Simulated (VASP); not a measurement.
# InPd: vacancies and antisites compared, part 4 of 7

Wanted: a map of the native defects of InPd, all in one supercell and at one level. The start is a computed cell from the Materials Project.

VASP 6.6.1, plane waves and PAW; the level of theory is named at each step.

So far. Step 5 (Reference Pd): The run ended after 4 ionic steps, 0.002 eV below its first step, once forces and stress met EDIFFG = -0.02. Step 5 (Reference Pd): Energy at zero smearing: -5.97280 eV.

**6. The defect cell, 53 atoms, defect Pd vacancy**

This step: PBEsol; plane waves and PAW (In, Pd) (VASP 6.6.1).

System of this step: In27Pd26. The cell holds 53 atoms: 27 In and 26 Pd. Cell: a = 9.738 Å, b = 9.738 Å, c = 9.738 Å, α = 90.0°, β = 90.0°, γ = 90.0°. It derives from InPd. Nearest the centre at fractional (0.167, 0.167, 0.167): In14 at 2.81 Å, In5 at 2.81 Å, In11 at 2.81 Å, In13 at 2.81 Å, In10 at 2.81 Å, In2 at 2.81 Å, In4 at 2.81 Å, In1 at 2.81 Å.

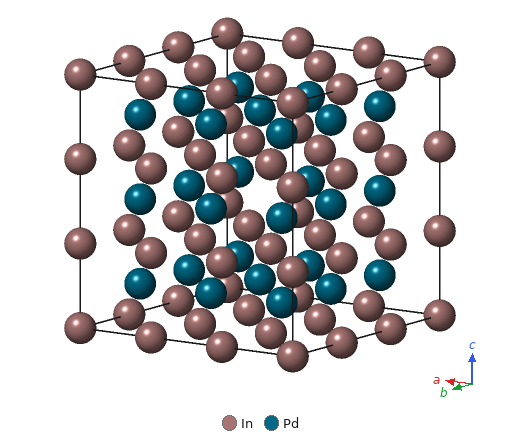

The cell of this step (indium brown, palladium blue). Some periodic images of atoms are drawn too.

The host is treated as a metal, since its gap is under 0.3 eV or closed. The run keeps 48 symmetry operations, which cuts the number of k-points but bars distortions that break them. The atoms relax at the host's fixed cell.

INCAR

```
SYSTEM = In27Pd26
PREC = Normal
ENCUT = 300
EDIFF = 1E-05
NELM = 120
ISMEAR = 1
SIGMA = 0.2
LREAL = Auto
ALGO = Fast
GGA = PS
NBANDS = 208
LASPH = .TRUE.
LORBIT = 11
LWAVE = .FALSE.
LCHARG = .TRUE.
KPAR = 4
NCORE = 2
IBRION = 2
NSW = 50
ISIF = 2
EDIFFG = -0.03
POTIM = 0.4
MAXMIX = 40
ISYM = 2
```

POSCAR

```
In27Pd26
1.0
    9.7380996528      0.0000000000      0.0000000000
    0.0000000000      9.7380996528      0.0000000000
    0.0000000000      0.0000000000      9.7380996528
In Pd
27 26
Direct
    0.0000000000      0.0000000000      0.0000000000
    0.0000000000      0.0000000000      0.3333333300
    0.0000000000      0.0000000000      0.6666666700
    0.0000000000      0.3333333300      0.0000000000
    0.0000000000      0.3333333300      0.3333333300
    0.0000000000      0.3333333300      0.6666666700
    0.0000000000      0.6666666700      0.0000000000
    0.0000000000      0.6666666700      0.3333333300
    0.0000000000      0.6666666700      0.6666666700
    0.3333333300      0.0000000000      0.0000000000
    0.3333333300      0.0000000000      0.3333333300
    0.3333333300      0.0000000000      0.6666666700
    0.3333333300      0.3333333300      0.0000000000
    0.3333333300      0.3333333300      0.3333333300
    0.3333333300      0.3333333300      0.6666666700
    0.3333333300      0.6666666700      0.0000000000
    0.3333333300      0.6666666700      0.3333333300
    0.3333333300      0.6666666700      0.6666666700
    0.6666666700      0.0000000000      0.0000000000
    0.6666666700      0.0000000000      0.3333333300
    0.6666666700      0.0000000000      0.6666666700
    0.6666666700      0.3333333300      0.0000000000
    0.6666666700      0.3333333300      0.3333333300
    0.6666666700      0.3333333300      0.6666666700
    0.6666666700      0.6666666700      0.0000000000
    0.6666666700      0.6666666700      0.3333333300
    0.6666666700      0.6666666700      0.6666666700
    0.1666666700      0.1666666700      0.5000000000
    0.1666666700      0.1666666700      0.8333333300
    0.1666666700      0.5000000000      0.1666666700
    0.1666666700      0.5000000000      0.5000000000
    0.1666666700      0.5000000000      0.8333333300
    0.1666666700      0.8333333300      0.1666666700
    0.1666666700      0.8333333300      0.5000000000
    0.1666666700      0.8333333300      0.8333333300
    0.5000000000      0.1666666700      0.1666666700
    0.5000000000      0.1666666700      0.5000000000
    0.5000000000      0.1666666700      0.8333333300
    0.5000000000      0.5000000000      0.1666666700
    0.5000000000      0.5000000000      0.5000000000
    0.5000000000      0.5000000000      0.8333333300
    0.5000000000      0.8333333300      0.1666666700
    0.5000000000      0.8333333300      0.5000000000
    0.5000000000      0.8333333300      0.8333333300
    0.8333333300      0.1666666700      0.1666666700
    0.8333333300      0.1666666700      0.5000000000
    0.8333333300      0.1666666700      0.8333333300
    0.8333333300      0.5000000000      0.1666666700
    0.8333333300      0.5000000000      0.5000000000
    0.8333333300      0.5000000000      0.8333333300
    0.8333333300      0.8333333300      0.1666666700
    0.8333333300      0.8333333300      0.5000000000
    0.8333333300      0.8333333300      0.8333333300
```

KPOINTS

```
Automatic mesh
0
Monkhorst-Pack
3 3 3
0 0 0
```

The projector-augmented-wave data sets are In and Pd (PBE family, release 64).

Started as:

```console
mpirun -np 8 vasp_std
```

Log:

```text
[banner, memory and clock lines left out]
running    8 mpi-ranks, on    1 nodes
 distrk:  each k-point on    2 cores,    4 groups
 distr:  one band on    2 cores,    1 groups

 POSCAR found type information on POSCAR InPd
 POSCAR found :  2 types and      53 ions
 [... a notice as in an earlier step ...]

 LDA part: xc-table for (Slater+PW92), standard interpolation
 POSCAR, INCAR and KPOINTS ok, starting setup
 FFT: planning ... GRIDC
 FFT: planning ... GRID_SOFT
 FFT: planning ... GRID
 WAVECAR not read
 entering main loop
       N       E                     dE             d eps       ncg     rms          rms(c)
DAV:   1     0.139938008278E+04    0.13994E+04   -0.10649E+05  1664   0.931E+02
DAV:   2    -0.185644286868E+03   -0.15850E+04   -0.15028E+04  1824   0.231E+02
DAV:   3    -0.269210742365E+03   -0.83566E+02   -0.80546E+02  1912   0.494E+01
DAV:   4    -0.271577946191E+03   -0.23672E+01   -0.23368E+01  2008   0.814E+00
DAV:   5    -0.271653515837E+03   -0.75570E-01   -0.75398E-01  1920   0.138E+00    0.359E+01
RMM:   6    -0.266158590433E+03    0.54949E+01   -0.16210E+01  1664   0.917E+00    0.181E+01
RMM:   7    -0.264230452802E+03    0.19281E+01   -0.23308E+00  1664   0.274E+00    0.681E+00
RMM:   8    -0.263815626534E+03    0.41483E+00   -0.96932E-01  1668   0.188E+00    0.211E+00
RMM:   9    -0.263825400292E+03   -0.97738E-02   -0.17240E-01  1711   0.562E-01    0.197E+00
RMM:  10    -0.263826595828E+03   -0.11955E-02   -0.40248E-02  1691   0.327E-01    0.826E-01
RMM:  11    -0.263820464088E+03    0.61317E-02   -0.19680E-02  1667   0.224E-01    0.177E-01
RMM:  12    -0.263820773417E+03   -0.30933E-03   -0.57302E-03  1757   0.113E-01    0.135E-01
RMM:  13    -0.263820866013E+03   -0.92596E-04   -0.12520E-03  1789   0.514E-02    0.778E-02
RMM:  14    -0.263820866742E+03   -0.72889E-06   -0.25179E-04  1744   0.233E-02    0.357E-02
RMM:  15    -0.263820856423E+03    0.10319E-04   -0.41822E-05  1191   0.103E-02    0.624E-03
RMM:  16    -0.263820856381E+03    0.42299E-07   -0.97280E-06   974   0.527E-03
   1 F= -.26382086E+03 E0= -.26383611E+03  d E =-.263821E+03
 curvature:   0.00 expect dE= 0.000E+00 dE for cont linesearch  0.000E+00
 trial: gam= 0.00000 g(F)=  0.434E-01 g(S)=  0.000E+00 ort = 0.000E+00 (trialstep = 0.100E+01)
 search vector abs. value=  0.434E-01
 bond charge predicted
       N       E                     dE             d eps       ncg     rms          rms(c)
DAV:   1    -0.263857737561E+03   -0.36881E-01   -0.11193E+00  1832   0.192E+00    0.305E-01
RMM:   2    -0.263859645324E+03   -0.19078E-02   -0.25322E-02  1665   0.341E-01    0.784E-02
RMM:   3    -0.263860050871E+03   -0.40555E-03   -0.45667E-03  1708   0.142E-01    0.955E-02
RMM:   4    -0.263860103312E+03   -0.52440E-04   -0.91036E-04  1727   0.631E-02    0.502E-02
RMM:   5    -0.263860103673E+03   -0.36122E-06   -0.24709E-04  1669   0.335E-02    0.221E-02
RMM:   6    -0.263860105855E+03   -0.21826E-05   -0.63896E-05  1514   0.168E-02
   2 F= -.26386011E+03 E0= -.26387429E+03  d E =-.392495E-01
[... from here on, the cycles between the ionic steps are left out ...]
   3 F= -.26391954E+03 E0= -.26392967E+03  d E =-.986885E-01
   4 F= -.26392055E+03 E0= -.26392995E+03  d E =-.996953E-01
   5 F= -.26393546E+03 E0= -.26394412E+03  d E =-.149100E-01
   6 F= -.26396730E+03 E0= -.26397336E+03  d E =-.467523E-01
   7 F= -.26394791E+03 E0= -.26394925E+03  d E =-.273623E-01
   8 F= -.26397430E+03 E0= -.26397865E+03  d E =-.537508E-01
   9 F= -.26397397E+03 E0= -.26397783E+03  d E =-.534229E-01
  10 F= -.26397435E+03 E0= -.26397850E+03  d E =-.537974E-01
  11 F= -.26397951E+03 E0= -.26398350E+03  d E =-.515779E-02
  12 F= -.26397955E+03 E0= -.26398354E+03  d E =-.520318E-02
  13 F= -.26398322E+03 E0= -.26398729E+03  d E =-.366324E-02
  14 F= -.26398213E+03 E0= -.26398644E+03  d E =-.257511E-02
 curvature: -11.36 expect dE=-0.225E-01 dE for cont linesearch -0.150E-01
 ZBRENT: interpolating
 opt :   7.6667  next Energy=  -263.985082 (dE=-0.553E-02)
 bond charge predicted
       N       E                     dE             d eps       ncg     rms          rms(c)
DAV:   1    -0.263975488542E+03    0.66446E-02   -0.91199E+00  1664   0.533E+00    0.377E-01
RMM:   2    -0.263983545096E+03   -0.80566E-02   -0.80146E-02  1664   0.722E-01    0.172E-01
RMM:   3    -0.263985198208E+03   -0.16531E-02   -0.18553E-02  1678   0.294E-01    0.549E-02
RMM:   4    -0.263985607739E+03   -0.40953E-03   -0.42261E-03  1831   0.128E-01    0.185E-02
RMM:   5    -0.263985713898E+03   -0.10616E-03   -0.11002E-03  1632   0.598E-02    0.156E-02
RMM:   6    -0.263985731144E+03   -0.17245E-04   -0.19985E-04  1422   0.257E-02    0.149E-02
RMM:   7    -0.263985736394E+03   -0.52506E-05   -0.67786E-05  1337   0.137E-02
  15 F= -.26398574E+03 E0= -.26398997E+03  d E =-.618411E-02
 curvature:  -1.41 expect dE=-0.515E-03 dE for cont linesearch -0.183E-03
 trial: gam=-0.04642 g(F)=  0.364E-03 g(S)=  0.000E+00 ort = 0.426E-03 (trialstep = 0.433E+01)
 search vector abs. value=  0.327E-03
 reached required accuracy - stopping structural energy minimisation
```

Wall time 12 min (8 MPI ranks of AMD EPYC 7R13 (Zen 3), shared host); peak memory 2.3 GiB; 1.6 h of CPU time.

Parts of OUTCAR (step 6):

```text
   k-points           NKPTS =      4   k-points in BZ     NKDIM =      4   number of bands    NBANDS=    208

   NELECT =     341.0000    total number of electrons

 E-fermi :   8.6482

 k-point     1 :       0.0000    0.0000    0.0000
  band No.  band energies     occupation
    ...
    168       8.3833      2.06824
    169       8.5210      1.87117
    170       8.5210      1.87117
    171       8.5210      1.87117
    172       8.6939      0.62479
    173       8.7125      0.48601
    174       8.7125      0.48601
    175       8.7125      0.48601
    176      10.2146     -0.00000
    177      10.2146     -0.00000
    ...

  Total       -2.4736277     -2.4736277     -2.4736277      0.0000000      0.0000000      0.0000000
  in kB       -4.2916300     -4.2916300     -4.2916300      0.0000000      0.0000000      0.0000000
  external PRESSURE =      -4.2916300 kB  Pullay stress =       0.0000000 kB

 POSITION                                       TOTAL-FORCE (eV/Angst)
 -----------------------------------------------------------------------------------
      0.04072      0.04072      0.04072        -0.003390     -0.003390     -0.003390
      0.04072      0.04072      3.20531        -0.003390     -0.003390      0.003390
      9.71719      9.71719      6.49207         0.006635      0.006635      0.000000
      0.04072      3.20531      0.04072        -0.003390      0.003390     -0.003390
      0.04072      3.20531      3.20531        -0.003390      0.003390      0.003390
      9.71719      3.26695      6.49207         0.006635     -0.006635      0.000000
      9.71719      6.49207      9.71719         0.006635      0.000000      0.006635
      9.71719      6.49207      3.26695         0.006635      0.000000     -0.006635
      0.04283      6.49207      6.49207         0.025471      0.000000      0.000000
      3.20531      0.04072      0.04072         0.003390     -0.003390     -0.003390
      3.20531      0.04072      3.20531         0.003390     -0.003390      0.003390
      3.26695      9.71719      6.49207        -0.006635      0.006635      0.000000
      3.20531      3.20531      0.04072         0.003390      0.003390     -0.003390
      3.20531      3.20531      3.20531         0.003390      0.003390      0.003390
      3.26695      3.26695      6.49207        -0.006635     -0.006635      0.000000
      3.26695      6.49207      9.71719        -0.006635      0.000000      0.006635
      3.26695      6.49207      3.26695        -0.006635      0.000000     -0.006635
      3.20321      6.49207      6.49207        -0.025471      0.000000      0.000000
      6.49207      9.71719      9.71719        -0.000000      0.006635      0.006635
      6.49207      9.71719      3.26695        -0.000000      0.006635     -0.006635
      6.49207      0.04283      6.49207        -0.000000      0.025471      0.000000
      6.49207      3.26695      9.71719        -0.000000     -0.006635      0.006635
      6.49207      3.26695      3.26695        -0.000000     -0.006635     -0.006635
      6.49207      3.20321      6.49207        -0.000000     -0.025471      0.000000
[...]
-----------------------------------------------------------------------------------
    total drift:                                0.000043      0.000100      0.000060

  FREE ENERGIE OF THE ION-ELECTRON SYSTEM (eV)
  ---------------------------------------------------
  free  energy   TOTEN  =      -263.9857363941 eV

  energy  without entropy=     -263.9984256638  energy(sigma->0) =     -263.98996615

[... 6 parts as in an earlier step ...]

[... 9 further parts left out ...]
```

Step by step:

```
step  energy less that of the first step (eV)  largest force (eV/Å)
   1                                   0.0000                0.3531
   2                                  -0.0392                0.2886
   3                                  -0.0987                0.0928
   4                                  -0.0997                0.0943
   5                                  -0.1146                0.0904
   6                                  -0.1464                0.0754
   7                                  -0.1271                0.1235
   8                                  -0.1534                0.0705
   9                                  -0.1531                0.0741
  10                                  -0.1535                0.0665
  11                                  -0.1587                0.0488
  12                                  -0.1587                0.0391
  13                                  -0.1624                0.0344
  14                                  -0.1613                0.0480
  15                                  -0.1649                0.0255
```

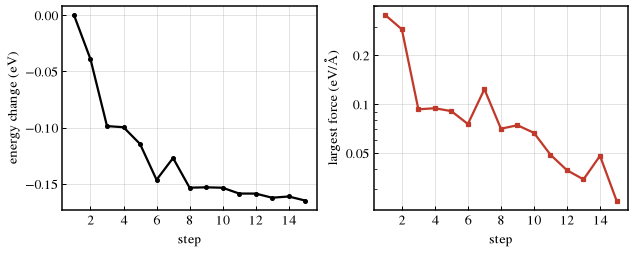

Energy and largest force along the relaxation.

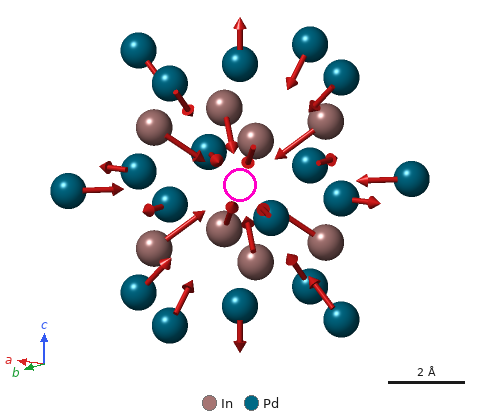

Displacements in the relaxation near the centre, exaggerated; the longest in the cell stands for 0.07 Å. A ring marks the centre wherever it is empty.

The atoms that moved most (Å):

```csv
atom,dx,dy,dz,length
In1,0.041,0.041,0.041,0.071
In2,0.041,0.041,-0.041,0.071
In4,0.041,-0.041,0.041,0.071
In10,-0.041,0.041,0.041,0.071
In11,-0.041,0.041,-0.041,0.071
In13,-0.041,-0.041,0.041,0.071
In5,0.041,-0.041,-0.041,0.071
In14,-0.041,-0.041,-0.041,0.071
```

Numbers from this step:

```yaml
electronic_steps: 140
electrons: 341
free_energy_toten: -263.9857 eV
energy_at_zero_smearing: -263.9900 eV
fermi_energy: 8.648 eV
```

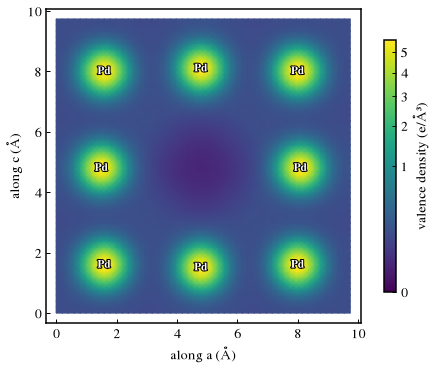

Valence density in the ac plane at fractional y = 0.167, through the centre, with atoms of Pd within 0.45 Å of it. It is the smooth field of the valence electrons, not physical close to the nuclei. The colour scale is stretched toward low values.

The run ended after 15 ionic steps, 0.165 eV below its first step, once the forces on the free atoms met EDIFFG = -0.03.

The 8 first neighbours (In) lie 2.81 Å from the site in the perfect crystal and 2.74 Å on average after the relaxation (-2.5 %).

**7. This defect's formation energies, 53 atoms, defect vacancy, element Pd**

This step: point defect, PBEsol; plane waves and PAW (VASP 6.6.1).

Derived from the runs above.

Numbers from this step:

```
formation energy of the neutral defect : 0.7882 eV
host formation enthalpy                : -0.5419 eV/atom
```

Formation energy:

```
formation energy (eV)  largest move (Å)
               0.7882           0.07053
```

E_f is E(defect cell) less E(perfect cell), corrected for the atoms exchanged with their references.

References, in eV an atom: In -2.971 (crystal I4/mmm) and Pd -5.973 (crystal Fm-3m). They were run at the supercell's cutoff and functional, without U, and count each element from its own phase.

(Continued in part 5 of 7.)

[Lines on the potential files, build, host, timing and source positions are cut from VASP's logs without a mark.]

[Logs are printed without paths, hosts, clocks, repeated set-up lines and the standing remarks that a program may print on its own settings, such as how far it seeks lower states.]

[Hosts, paths, dates, database ids (printed as entryN), source tags and the programs' standing remarks are cut or masked in the printed files.]

[Runs that stopped without an error message from VASP are left out.]

[In band tables of VASP the shares of atoms and orbitals are scaled to a sum of 1 inside the atoms' spheres.]
